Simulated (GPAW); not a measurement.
# SrO: convergence and level of theory in optics, part 2 of 2

Aim: to see which settings the spectrum of SrO depends on, and what each costs. The cell comes from an older database entry, whose edges can differ from later determinations, mostly by under a per cent.

GPAW 26.7.0; DFT, LDA, plane-wave PAW (GPAW data sets), scalar-relativistic, RPA, optical limit.

So far, electronic dielectric constant ε∞, mean over x, y and z (by symmetry where fewer were run): step 4 (dielectric function, RPA) 3.77.

The database entry behind the starting cell differs from later determinations by our own check (about 0.5 % short), so it need not match the best structure at ambient conditions.

## 8. Coarser mesh, 8×8×8

The spectrum is a sum over the zone, so the mesh is the first thing to converge.

This step: DFT, LDA, plane-wave PAW (GPAW data sets), scalar-relativistic, bands at fixed density (GPAW 26.7.0).

nscf.py

```python
from ase.dft.bandgap import bandgap
from gpaw import GPAW, FermiDirac

calc = GPAW('gs.gpw').fixed_density(kpts={'size': (8, 8, 8), 'gamma': True}, nbands=33, convergence={'bands': 27},
                                    occupations=FermiDirac(0.001), txt='nscf.txt')
print('gap (eV)', bandgap(calc, output=None)[0])
print('direct gap (eV)', bandgap(calc, direct=True, output=None)[0])
print('top band over the Fermi level (eV)', min(calc.get_eigenvalues(kpt=k)[26] for k in range(len(calc.get_ibz_k_points()))) - calc.get_fermi_level())
calc.write('full.gpw', mode='all')
```

Launch:

```sh
$ OMP_NUM_THREADS=1 python nscf.py
```

Numbers of over 12 decimals in the logs are rounded to 6 here.

Output:

```text
Diagonalizing LCAO Hamiltonian
Converting LCAO to pw mode
convergence criteria:
- Maximum integral of absolute [eigenst]ate change: 4e-08 eV^2 / valence electron
maximum number of iterations: 150

SCF iterations
|iter     |      energy | eigst |  dens |
|iter:   1||             | +3.28 |       |
|iter:   2||             | +1.44 |       |
|iter:   3||             | -0.73 |       |
|iter:   4||             | -2.21 |       |
|iter:   5||             | -3.93 |       |
|iter:   6||             | -5.16 |       |
|iter:   7||             | -6.60 |       |
|iter:   8||             | -7.60c|       |
SCF steps: 8
  __  _  _
 | _ |_)|_||  |
 |__||  | ||/\| - 26.7.0

Versions:
  Python: 3.12.14
  ASE:    3.29.0
  Numpy:  2.5.5
  Scipy:  1.18.1
  Libxc:  7.0.0

Input parameters:
  mode=PW(ecut=400.0),
  convergence={'bands': 27},
  gpts=array([18, 18, 18]),
  kpts=MonkhorstPack(size=(8, 8, 8), gamma=True),
  maxiter=150,
  nbands=33,
  occupations=Occupations(name='fermi-dirac', width=0.001, fixmagmom=False),
  parallel={},
  xc=XC(name='LDA')

--- standard output ---
gap (eV) 3.171760
direct gap (eV) 3.285047
top band over the Fermi level (eV) 29.193806
```

Wall time 13 s (1 thread of Arm Neoverse V1, shared host); peak memory 0.14 GiB.

Against step 3 (now k-mesh 8×8×8), the gap on the k-mesh stays at 3.17 eV.

## 9. Dielectric function on the coarser mesh, 8×8×8

A change of the response mesh tests the sum over the zone.

This step: DFT, LDA, plane-wave PAW (GPAW data sets), scalar-relativistic, RPA, optical limit (GPAW 26.7.0).

df.py

```python
from gpaw.response.df import DielectricFunction

df = DielectricFunction('full.gpw', frequencies={'type': 'nonlinear', 'domega0': 0.03, 'omega2': 8},
                        ecut=30,
                        eta=0.2,
                        nbands=27,
                        txt='df.txt')
for direction in ['x']:
    df.get_dielectric_function(xc='RPA', direction=direction, filename=f'df_{direction}.csv')
```

Launch:

```sh
$ OMP_NUM_THREADS=1 python df.py
```

Output:

```text
Using integrator: PointIntegrator
NonLinearFrequencyDescriptor(from 0.000 to 68.379 eV, 503 points)
Nonperiodic BCs:  [False False False]
Using integrator: PointIntegrator
NonLinearFrequencyDescriptor(from 0.000 to 68.379 eV, 503 points)
Nonperiodic BCs:  [False False False]

Calculating chi0 body with:
    Ground state adapter containing:
    Number of spins: 1
    Number of kpoints: 512
    Number of irreducible kpoints: 29
    Number of completely occupied states: 8
    Number of partially occupied states: 8

    Linear response parametrization:
    q_c: [0.0, 0.0, 0.0]
[...]
Calculating chi0 optical extensions with:
    Ground state adapter containing:
    Number of spins: 1
    Number of kpoints: 512
    Number of irreducible kpoints: 29
    Number of completely occupied states: 8
    Number of partially occupied states: 8

    Linear response parametrization:
    Number of frequency points: 503
    Planewave cutoff: 30.0
    Number of bands: 27
    Number of planewaves: 15
    Broadening (eta): 0.2
Integrating chi0 head and wings.

Symmetries of q_c:
    Direct symmetries (Uq -> q): 48
    Indirect symmetries (TUq -> q): 0
In total 48 allowed symmetries.

29 groups of equivalent kpoints. 94.3359375% reduction.

Integral kind: spectral function wings
```

It took 3.8 s on 1 thread; peak memory 0.19 GiB.

Numbers from this step:

- electronic dielectric constant ε∞, mean over x, y and z (by symmetry where fewer were run): 3.769
- centre of weight of the strongest loss peak in the window: 15.14 eV

The sum runs over mesh points 0.27 Å⁻¹ apart with no interpolation, so peaks are partly noise of the mesh and static values carry its error.

The Im ε has structure finer than the step of the table below, so its rows give means over 1 eV, whole bins alone (the curve runs from 0 to 25.0 eV). Peaks (eV: height): base run 7.6: 3.42, 9.3: 4.58, 13.3: 1.78; dielectric function on the coarser mesh, 8×8×8 4.6: 2.64, 5.9: 3.05, 7.1: 3.74, 9.3: 5.14, 13.3: 1.99, 24.7: 1.71.

The runs together. The Im ε by photon energy; means over each step:

```tsv
photon energy (eV)	base run	dielectric function on the coarser mesh, 8×8×8
1	0.0240	0.0242
2	0.0646	0.0657
3	0.298	0.311
4	1.35	1.30
5	2.08	2.05
6	2.57	2.61
7	3.11	3.19
8	3.19	3.18
9	3.61	3.65
10	3.52	3.40
11	2.41	2.50
12	1.40	1.32
13	1.38	1.48
14	1.45	1.37
15	0.799	0.859
16	0.489	0.463
17	0.747	0.722
18	0.912	0.972
19	0.926	0.879
20	0.777	0.757
21	0.786	0.816
22	0.853	0.851
23	0.970	0.970
24	1.47	1.44
```

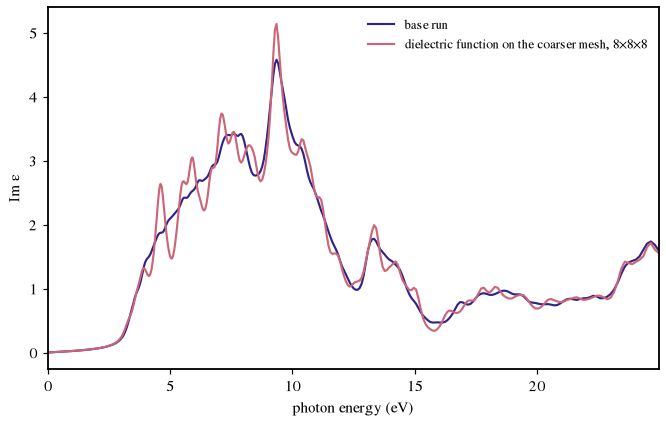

Im ε against photon energy.

ε∞ stays at 3.77 and the centre of weight of the strongest loss peak goes from 14.9 to 15.1 eV, in 23 % of the base run's time with the bands' step included (this step alone took 3.8 s, against 12 s).

## 10. Cost and result

Times include the step that made the bands; memory is that of the last step alone.

Times are for 1 thread of Arm Neoverse V1, shared host. The series side by side:

```tsv
no.	run	electronic dielectric constant ε∞, mean over x, y and z (by symmetry where fewer were run)	time	memory (GiB)
1	dielectric function, RPA	3.765	76 s	0.2
2	fewer bands	3.573	71 s	0.2
3	bootstrap kernel with scissors of 1.5 eV	4.058	76 s	0.2
4	tetrahedron sum	3.759	78 s	0.22
5	dielectric function on the coarser mesh, 8×8×8 (k not converged)	3.769	17 s	0.19
```

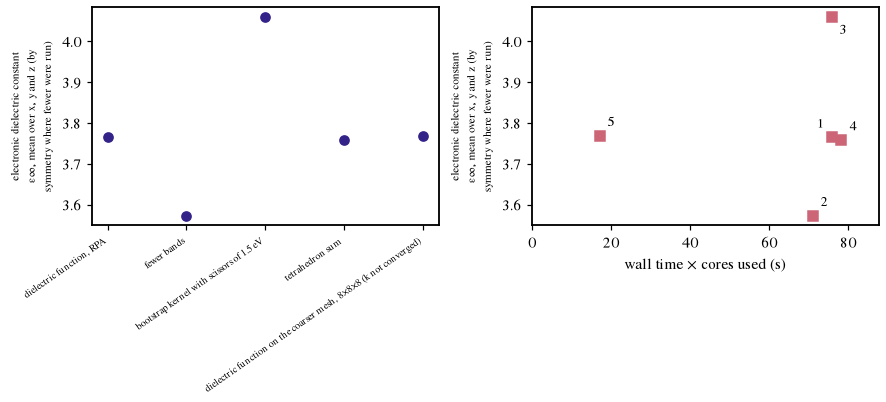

The series as plots; the last panel sets the first result against cost, with the runs numbered as in the table.

## 11. Outcome

```yaml
electronic_dielectric_constant_eps_infinity_mean_over_x_y_and_z_by_symmetry_where_fewer_were_run_rpa: 3.77
main_peak_of_im_epsilon_first_axis: 9.35 eV
centre_of_weight_of_the_strongest_loss_peak_in_the_window_first_axis: 14.9 eV
```

In words: ε∞ moves most in “bootstrap kernel with scissors of 1.5 eV” (+8 %) and “fewer bands” (-5 %). It changes by under 1 % in “tetrahedron sum” and “dielectric function on the coarser mesh, 8×8×8”. On the mesh the gap is 3.17 eV and the least direct gap 3.29 eV, so on this mesh the band edges lie at different points. Across the runs of step 10 the electronic dielectric constant ε∞, mean over x, y and z (by symmetry where fewer were run) runs from 3.57 (fewer bands) to 4.06 (bootstrap kernel with scissors of 1.5 eV), while the wall time spans a factor of 4.5. In the base spectrum excitons and phonon-assisted transitions are missing; LDA gaps are as a rule too small, which pulls the onset down and ε∞ up. Long-range and bootstrap kernels model the attraction of electron and hole only roughly. The sum runs over mesh points, so small or evenly spaced maxima can still be ripples of the mesh. In this version of GPAW the matrix elements of the optical limit are incomplete, which can lower ε − 1 by up to a tenth where first-row anions or d states rule, and shift it by more in d metals.

[Machine, clock and banner lines and Python warnings are left out of the logs.]

[Logs are printed without paths, hosts, clocks, repeated set-up lines and the standing remarks that a program may print on its own settings, such as how far it seeks lower states.]

[Hosts, paths, dates, database ids (printed as entryN), source tags and the programs' standing remarks are cut or masked in the printed files.]
